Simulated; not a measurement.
# The valence band of K2CdSe2O6 as photoemission sees it, part 2 of 3

Aim: the valence spectrum of K2CdSe2O6 from He I to hard X-rays, and which orbitals make each feature.

DFT, PBEsol, plane-wave PAW, default files, scalar-relativistic (the session's first sound run).

So far. Step 2 (The base run): At this level the gap is 3.72 eV on the path.

### 3. With spin–orbit coupling

This step: DFT, PBEsol, plane-wave PAW, default files, with spin-orbit coupling.

Spin–orbit coupling splits and shifts levels of heavy atoms, so the bands are solved again with spinors.

input.yaml

```yaml
crystal:
  lattice:
    - [2.84875, 1.6447265794, 6.3162]
    - [-2.84875, 1.6447265794, 6.3162]
    - [0.0, -3.2894531587, 6.3162]
  atoms:
    - { symbol: Cd, position: [0.0, 0.0, 0.0] }
    - { symbol: Se, position: [0.3760333333, 0.3760333333, 0.3760333333] }
    - { symbol: Se, position: [0.6239666667, 0.6239666667, 0.6239666667] }
    - { symbol: K, position: [0.1960733333, 0.1960733333, 0.1960733333] }
    - { symbol: K, position: [0.8039266667, 0.8039266667, 0.8039266667] }
    - { symbol: O, position: [0.25804, 0.25804, 0.72374] }
    - { symbol: O, position: [0.72374, 0.25804, 0.25804] }
    - { symbol: O, position: [0.25804, 0.72374, 0.25804] }
    - { symbol: O, position: [0.27626, 0.74196, 0.74196] }
    - { symbol: O, position: [0.74196, 0.74196, 0.27626] }
    - { symbol: O, position: [0.74196, 0.27626, 0.74196] }
kpoints:
  mp_grid: { grid: [6, 6, 6] }
  band_path:
    path:
      - [[0.0, 0.0, 0.0], [0.5, 0.5, 0.5], [0.788129, 0.211871, 0.5]]
      - [[0.5, -0.211871, 0.211871], [0.5, 0.0, 0.0], [0.0, 0.0, 0.0], [0.355936, -0.355936, 0.0]]
      - [[0.644064, 0.0, 0.355936], [0.5, 0.0, 0.5], [0.0, 0.0, 0.0]]
    npoints: 12
scf:
  occupations: { method: fermi_dirac, width: 0.02 }
  n_extra_bands: 52
hamiltonian:
  xc: pbesol
  pseudopotentials: { kind: paw_fr }
output:
  forces: true
  stress: true
  dos:
    projected: true
    de: 0.05
    e_range: [-30, 12]
    nscf_kmesh: { grid: [8, 8, 8] }
    method: { smearing: { sigma: 0.08, scheme: gaussian } }
  fatbands: true
magnetization:
  noncollinear: true
  spin_orbit: true
```

Run with:

```bash
> dft run input.yaml --threads 2 --pin off --max-ram 6144MiB --backend cpu --events-out ev --progress --plain --runs-dir out
```

Numbers of over 12 decimals in the logs are rounded to 6 here.

Log:

```text
[...]
non-collinear run that drives no moment, with spin-orbit: no starting moment large enough to seed its density (crystal.atoms[].spin), no starting occupations that ask for one, no magnetisation constraint and no magnetic field, so the semilocal B_xc is pinned to zero
Crystal: 11 atoms, lattice volume = 177.564 Å³
Basis set: ecut = 420 eV, 3465 PW (Γ), exchange–correlation on 96×96×96 points (8 copies of the dense FFT grid, shifted against one another)
Bands: 158, of which v1, the nominal top of the filled ones, is band 106 counted from 1 (105 counted from 0)
Symmetry: 12 space group operations + 12 with time reversal
[...]
k-points: 32 of 216
Projection manifold: j_resolved (fully-relativistic pseudo-atomic orbitals)
[...]
SCF iter   1: F=—  HF=-25440.921655 eV  |F-HF|=—  |Δ(HF+E_count)|=         —  Δρ=8.97e-2  dr2=2.50e1  dr2_m=0.00e0 (ungated)  ethr=3.10e-3  |M|=0.00e0 ∫|m|=0.00e0 μB  |m|>n=0.0e0 m-floor=0.0e0 τ_xc=0.0e0  β_m=0.30  ⟨swp⟩=7.0  Hψ=12949  notcnv=0  defer=826
[...]
spin=Noncollinear: Resta preconditioning applied to the charge; magnetization (m_x, m_y, m_z) channels mix plain (no charge-response kernel on spin).
SCF iter   2: F=—  HF=-25435.166605 eV  |F-HF|=—  |Δ(HF+E_count)|=    5.76e0  Δρ=5.32e-2  dr2=9.43e0  dr2_m=0.00e0 (ungated)  ethr=3.10e-3  |M|=0.00e0 ∫|m|=0.00e0 μB  |m|>n=0.0e0 m-floor=0.0e0 τ_xc=0.0e0  β_m=0.52  ⟨swp⟩=2.6  Hψ=4693  notcnv=0  defer=1464
[...]
SCF iter  10: F=-25431.768084 eV  HF=-25431.768084 eV  |F-HF|=2.04e-8  |Δ(HF+E_count)|=   1.41e-6  Δρ=4.17e-6  dr2=4.49e-8  dr2_m=0.00e0 (ungated)  ethr=9.43e-11  |M|=0.00e0 ∫|m|=0.00e0 μB  |m|>n=0.0e0 m-floor=0.0e0 τ_xc=0.0e0  ⟨swp⟩=10.5  Hψ=15863  notcnv=0
SCF 1 converged in 10 iterations: F = -25431.768084 eV  dr2 = 4.49e-8
[...]
NSCF: frozen V_eff on 87 k-points
[...]
SCF converged after 10 iterations
Magnetization: |M| = 0.0000 μB,  M = (+0.0000, +0.0000, +0.0000) μB
Absolute magnetization: 0.0000 μB (∫|m|)
  site 0: m = (+0.0000, +0.0000, +0.0000) μB, |m| = 0.0000 μB  (R = 0.96 Å)
  site 1: m = (+0.0000, +0.0000, +0.0000) μB, |m| = 0.0000 μB  (R = 0.70 Å)
  site 2: m = (+0.0000, +0.0000, +0.0000) μB, |m| = 0.0000 μB  (R = 0.70 Å)
  site 3: m = (+0.0000, +0.0000, +0.0000) μB, |m| = 0.0000 μB  (R = 1.16 Å)
  site 4: m = (+0.0000, +0.0000, +0.0000) μB, |m| = 0.0000 μB  (R = 1.16 Å)
  site 5: m = (+0.0000, +0.0000, +0.0000) μB, |m| = 0.0000 μB  (R = 0.70 Å)
  site 6: m = (+0.0000, +0.0000, +0.0000) μB, |m| = 0.0000 μB  (R = 0.70 Å)
  site 7: m = (+0.0000, +0.0000, +0.0000) μB, |m| = 0.0000 μB  (R = 0.70 Å)
  site 8: m = (+0.0000, +0.0000, +0.0000) μB, |m| = 0.0000 μB  (R = 0.70 Å)
  site 9: m = (+0.0000, +0.0000, +0.0000) μB, |m| = 0.0000 μB  (R = 0.70 Å)
  site 10: m = (+0.0000, +0.0000, +0.0000) μB, |m| = 0.0000 μB  (R = 0.70 Å)
Free energy (F): -25431.768084 eV
[...]
Internal energy: -25431.768084 eV  (E = F + TS)
E sigma→0 (E₀):  -25431.768084 eV
Fermi energy:    7.541539 eV
[...]
--- Forces (eV/Å), atoms counted from 1 ---
  atom   1  Cd    -0.00000000     0.00000000     0.00000000
  atom   2  Se     0.00000000    -0.00000000    -1.14716867
  atom   3  Se     0.00000000     0.00000000     1.14716867
  atom   4  K     -0.00000000     0.00000000     0.01555312
  atom   5  K     -0.00000000    -0.00000000    -0.01555312
  atom   6  O      0.00000000    -0.73639602     0.38274336
  atom   7  O      0.63773766     0.36819801     0.38274336
  atom   8  O     -0.63773766     0.36819801     0.38274336
  atom   9  O     -0.63773766    -0.36819801    -0.38274336
  atom  10  O      0.00000000     0.73639602    -0.38274336
  atom  11  O      0.63773766    -0.36819801    -0.38274336
  max |Σ_I F_I| component: 4.44e-16 eV/Å
--- Stress (GPa, compression-positive) ---
        2.145228       0.000000      -0.000000
        0.000000       2.145228      -0.000000
        0.000000      -0.000000       0.905913
  P = ⅓ Tr σ = 1.7321 GPa (17.321 kbar)
--- Band table (eV; the first three rows and the last of 32) ---
  k-point 0: bands = [... 102 lower, 5.2863, 5.2863, 5.3080, 5.3080, 9.3683, 9.3683, 10.3043, 10.3043, ... 48 higher]
  k-point 1: bands = [... 102 lower, 5.2771, 5.2771, 5.4342, 5.4342, 9.6677, 9.6677, 10.3116, 10.3116, ... 48 higher]
  k-point 2: bands = [... 102 lower, 5.2786, 5.2786, 5.5698, 5.5698, 10.0217, 10.0217, 10.3693, 10.3693, ... 48 higher]
  k-point 31: bands = [... 102 lower, 5.2594, 5.2594, 5.3832, 5.3832, 9.7261, 9.7261, 10.3048, 10.3048, ... 48 higher]
```

Wall time 16 min (2 threads of Arm Neoverse V2, shared host); peak memory 2.6 GiB.

This step gave:

| Item | Value |
| --- | --- |
| free energy | -25431.7681 eV |
| Fermi energy | 7.542 eV |
| pressure | 1.732 GPa |
| gap on the k-mesh | 3.720 eV |
| gap on the path | 3.718 eV |
| least direct gap on the path | 4.060 eV |

The electronic bands at the labelled points (eV, zero at the valence-band maximum; v1 is the highest filled band, c1 the lowest empty one):

| point | v4 | v3 | v2 | v1 | c1 | c2 | c3 | c4 |
| --- | --- | --- | --- | --- | --- | --- | --- | --- |
| Γ | -0.36 | -0.36 | -0.34 | -0.34 | 3.72 | 3.72 | 4.66 | 4.66 |
| T | -0.39 | -0.39 | -0.27 | -0.27 | 4.08 | 4.08 | 4.66 | 4.66 |
| H2 | -0.36 | -0.36 | -0.01 | -0.01 | 4.35 | 4.35 | 5.39 | 5.39 |
| jump to H0 | -0.36 | -0.36 | -0.01 | -0.01 | 4.35 | 4.35 | 5.39 | 5.39 |
| L | -0.37 | -0.37 | -0.02 | -0.02 | 4.51 | 4.51 | 4.75 | 4.75 |
| Γ | -0.36 | -0.36 | -0.34 | -0.34 | 3.72 | 3.72 | 4.66 | 4.66 |
| S0 | -0.37 | -0.37 | 0.00 | 0.00 | 4.33 | 4.33 | 5.45 | 5.45 |
| jump to S2 | -0.37 | -0.37 | 0.00 | 0.00 | 4.33 | 4.33 | 5.45 | 5.45 |
| F | -0.30 | -0.30 | -0.08 | -0.08 | 4.46 | 4.46 | 4.92 | 4.92 |
| Γ | -0.36 | -0.36 | -0.34 | -0.34 | 3.72 | 3.72 | 4.66 | 4.66 |

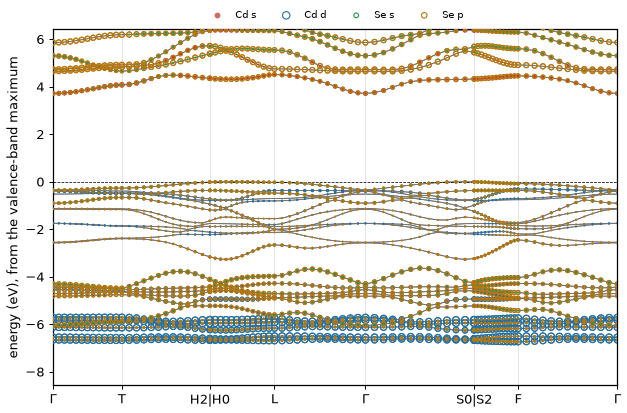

Electronic bands along the path; dots are coloured as in the legend, and their area grows with the weight.

Side by side:

| quantity | this run | base run | difference |
| --- | --- | --- | --- |
| gap on the path (eV) | 3.7183 | 3.7219 | -0.00360 |
| least direct gap on the path (eV) | 4.0602 | 4.0645 | -0.00430 |
| gap on the k-mesh (eV) | 3.7197 | 3.7233 | -0.00354 |

On this path the gap is indirect, 3.72 eV, with the valence top between H0 and L and the conduction bottom at Γ. The least direct gap is 4.06 eV.

### 4. With r²SCAN

This step: DFT, r2SCAN, plane-wave PAW, default files, scalar-relativistic.

The run is repeated with r²SCAN on the same cell, to see how much the levels hang on the functional.

Edit input.yaml of step 3 so:

```diff
@@ -27,6 +27,6 @@
   occupations: { method: fermi_dirac, width: 0.02 }
-  n_extra_bands: 52
+  n_extra_bands: 26
 hamiltonian:
-  xc: pbesol
-  pseudopotentials: { kind: paw_fr }
+  xc: r2scan
+  pseudopotentials: { kind: paw }
 output:
@@ -39,6 +39,2 @@
     nscf_kmesh: { grid: [8, 8, 8] }
-    method: { smearing: { sigma: 0.08, scheme: gaussian } }
   fatbands: true
-magnetization:
-  noncollinear: true
-  spin_orbit: true
```

Log:

```text
[...]
Crystal: 11 atoms, lattice volume = 177.564 Å³
Basis set: ecut = 500 eV, 4517 PW (Γ), exchange–correlation on 216×216×216 points (64 copies of the dense FFT grid, shifted against one another)
Bands: 79, of which v1, the nominal top of the filled ones, is band 53 counted from 1 (52 counted from 0)
Symmetry: 12 space group operations
[...]
k-points: 32 of 216
[...]
SCF iter   1: F=—  HF=-25720.672212 eV  |F-HF|=—  |Δ(HF+E_count)|=         —  Δρ=6.77e-3  dr2=6.66e-2  dr2_τ=4.77e-1  ethr=1.77e-3  ⟨swp⟩=6.0  Hψ=10365  notcnv=0  defer=278
[...]
SCF iter   7: F=-25720.811618 eV  HF=-25720.811618 eV  |F-HF|=1.27e-8  |Δ(HF+E_count)|=   3.02e-7  Δρ=4.60e-6  dr2=3.95e-8  dr2_τ=4.28e-9  ethr=9.43e-11  ⟨swp⟩=11.5  Hψ=14298  notcnv=0
SCF 1 converged in 7 iterations: F = -25720.811618 eV  dr2 = 3.95e-8
[...]
SCF converged after 7 iterations
Free energy (F): -25720.811618 eV
[...]
Internal energy: -25720.811618 eV  (E = F + TS)
E sigma→0 (E₀):  -25720.811618 eV
Fermi energy:    7.653793 eV
[...]
--- Forces (eV/Å), atoms counted from 1 ---
  atom   1  Cd     0.00000000     0.00000000     0.00000000
  atom   2  Se    -0.00000000    -0.00000000    -0.60012536
  atom   3  Se     0.00000000     0.00000000     0.60012536
  atom   4  K     -0.00000000    -0.00000000    -0.00417094
  atom   5  K      0.00000000     0.00000000     0.00417094
  atom   6  O      0.00000000    -0.37511092     0.22881541
  atom   7  O      0.32485558     0.18755546     0.22881541
  atom   8  O     -0.32485558     0.18755546     0.22881541
  atom   9  O     -0.32485558    -0.18755546    -0.22881541
  atom  10  O      0.00000000     0.37511092    -0.22881541
  atom  11  O      0.32485558    -0.18755546    -0.22881541
  max |Σ_I F_I| component: 1.11e-16 eV/Å
--- Stress (GPa, compression-positive) ---
        1.303904       0.000000       0.000000
        0.000000       1.303904      -0.000000
        0.000000      -0.000000       0.610564
  P = ⅓ Tr σ = 1.0728 GPa (10.728 kbar)
--- Band table (eV; the first three rows and the last of 32) ---
  k-point 0: bands = [... 49 lower, 4.9485, 4.9485, 4.9682, 5.0369, 9.8484, 10.5554, 10.5554, 11.4226, ... 22 higher]
  k-point 1: bands = [... 49 lower, 4.7210, 4.8414, 4.9562, 5.1769, 10.0976, 10.5500, 10.5998, 11.7326, ... 22 higher]
  k-point 2: bands = [... 49 lower, 4.6597, 4.8562, 4.9589, 5.3158, 10.3173, 10.5827, 11.1810, 12.1576, ... 22 higher]
  k-point 31: bands = [... 49 lower, 4.8484, 4.8484, 4.9211, 5.1465, 10.2132, 10.7362, 10.7362, 10.7676, ... 22 higher]
```

Elapsed: 98 s, on 2 threads; peak memory 1.4 GiB; 3.2 min of CPU time.

Numbers from this step:

- free energy: -25720.8116 eV
- Fermi energy: 7.654 eV
- pressure: 1.073 GPa
- gap on the k-mesh: 4.457 eV
- share of occupied states in no projected shell: 0.0098 of the occupied states in the window
- gap on the path: 4.455 eV
- least direct gap on the path: 4.781 eV
- valence top on path: 0.0016 eV

Electronic bands along the path, in eV, zero at the valence-band maximum; v1 is the highest filled band, c1 the lowest empty one:

| point | v4 | v3 | v2 | v1 | c1 | c2 | c3 | c4 |
| --- | --- | --- | --- | --- | --- | --- | --- | --- |
| Γ | -0.44 | -0.44 | -0.42 | -0.35 | 4.46 | 5.16 | 5.16 | 6.03 |
| T | -0.54 | -0.54 | -0.47 | -0.24 | 4.82 | 5.34 | 5.34 | 5.38 |
| H2 | -0.86 | -0.79 | -0.35 | -0.01 | 4.83 | 5.91 | 6.26 | 7.10 |
| jump to H0 | -0.86 | -0.79 | -0.35 | -0.01 | 4.83 | 5.91 | 6.26 | 7.10 |
| L | -0.78 | -0.46 | -0.43 | -0.02 | 5.04 | 5.22 | 6.11 | 7.06 |
| Γ | -0.44 | -0.44 | -0.42 | -0.35 | 4.46 | 5.16 | 5.16 | 6.03 |
| S0 | -0.87 | -0.81 | -0.36 | -0.01 | 4.80 | 5.98 | 6.21 | 7.13 |
| jump to S2 | -0.87 | -0.81 | -0.36 | -0.01 | 4.80 | 5.98 | 6.21 | 7.13 |
| F | -0.79 | -0.37 | -0.36 | -0.07 | 4.98 | 5.38 | 6.18 | 7.00 |
| Γ | -0.44 | -0.44 | -0.42 | -0.35 | 4.46 | 5.16 | 5.16 | 6.03 |

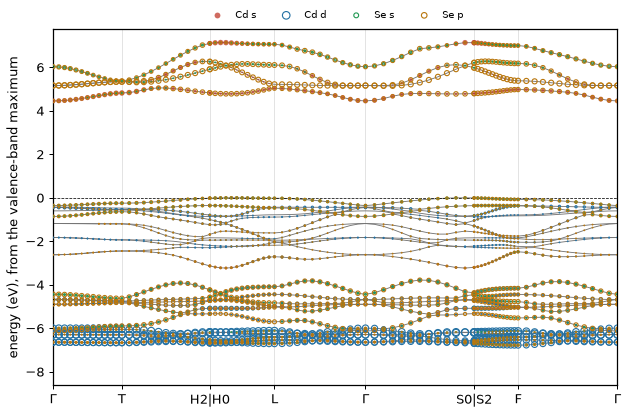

Electronic bands along the path; dots are coloured as in the legend, and their area grows with the weight.

The DOS has structure finer than the step of the table below, so its rows give means over 2 eV, whole bins alone (the curve runs from -22.7 to 13.8 eV). Peaks (eV: height): total -18.4: 54.0, -11.9: 37.5, -11.6: 26.0, -6.6: 26.4; O 2p -2.2: 11.6, -1.9: 20.0, -0.8: 20.0, -0.5: 13.5; K 3p -11.9: 36.1, -11.6: 25.8; Cd 4d -6.6: 19.5, -6.2: 22.5; Se 4p -18.4: 8.00, -4.8: 4.03, 4.9: 2.74, 5.4: 2.82.

* holds the states left over by the projection beside any projected weight of its own, shared among the starred shells. The DOS by E, zero at the valence-band maximum; means over each step; 7 of 11 lines; values in states/eV/cell:

| E (eV) | total | O 2p | K 3p | Cd 4d | Se 4p | O 2s | Se 4s |
| --- | --- | --- | --- | --- | --- | --- | --- |
| -20 | 0.271 | 0.0185 | 1.3e-4 | 6.6e-4 | 0.0104 | 0.154 | 0.0826 |
| -18 | 4.00 | 0.0631 | 0.00557 | 0.0143 | 0.590 | 3.26 | 8.0e-4 |
| -16 | 0 | 0 | 0 | 0 | 0 | 0 | 0 |
| -14 | 0 | 0 | 0 | 0 | 0 | 0 | 0 |
| -12 | 6.00 | 0.0832 | 5.82 | 0.00196 | 0.0158 | 0.0242 | 0.0381 |
| -10 | 2.00 | 0.440 | 0.0917 | 0.0407 | 0.0665 | 0.607 | 0.715 |
| -8 | 0 | 0 | 0 | 0 | 0 | 0 | 0 |
| -6 | 7.04 | 1.72 | 0 | 4.27 | 0.728 | 0.129 | 0.0428 |
| -4 | 4.10 | 2.26 | 0 | 0.428 | 0.955 | 0.306 | 0.0275 |
| -2 | 6.66 | 6.09 | 0 | 0.0952 | 0.122 | 0.0427 | 0.00584 |
| 0 | 5.20 | 4.42 | 0 | 0.143 | 0.268 | 0.00560 | 0.176 |
| 2 | 0 | 0 | 0 | 0 | 0 | 0 | 0 |
| 4 | 0.851 | 0.200 | 0 | 2.0e-4 | 0.280 | 0.0892 | 0.00124 |
| 6 | 3.47 | 0.898 | 0 | 0.00119 | 1.37 | 0.203 | 0.0970 |
| 8 | 3.90 | 0.828 | 0 | 0.00259 | 0.925 | 0.121 | 0.220 |
| 10 | 8.02 | 0.309 | 0 | 0.00119 | 0.251 | 0.0306 | 0.0303 |
| 12 | 6.34 | 0.126 | 0 | 2.7e-4 | 0.0900 | 0.0124 | 0.0156 |

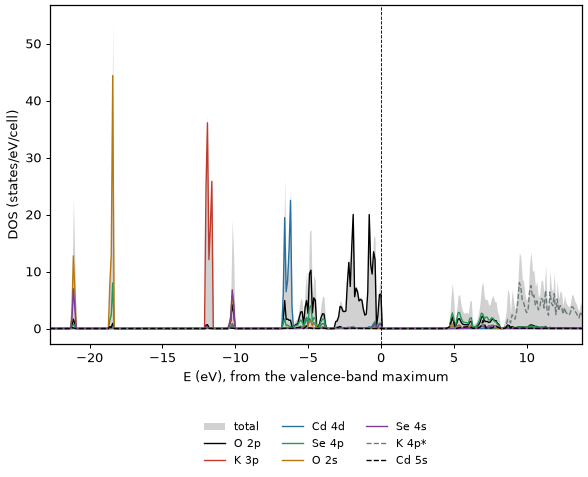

DOS, plotted against E.

The two runs compared:

| quantity | this run | base run | difference |
| --- | --- | --- | --- |
| gap on the path (eV) | 4.4552 | 3.7219 | 0.733 |
| least direct gap on the path (eV) | 4.7811 | 4.0645 | 0.717 |
| gap on the k-mesh (eV) | 4.4569 | 3.7233 | 0.734 |

The two runs differ clearly in the gap on the k-mesh: 4.46 eV against 3.72 eV.

At this level the gap is 4.46 eV on the path.

(Part 2 of 3 ends here.)

[Logs are printed without paths, hosts, clocks, repeated set-up lines and the standing remarks that a program may print on its own settings, such as how far it seeks lower states.]

[Hosts, paths, dates, database ids (printed as entryN), source tags and the programs' standing remarks are cut or masked in the printed files.]

[Maps of the electrostatic potential energy from the program leave out the sawtooth potential of an applied field or a dipole correction, so their vacuum need not be flat; work functions include it.]

[Peak lists hold at most the 14 tallest peaks of each spectrum; further lines can be left out.]
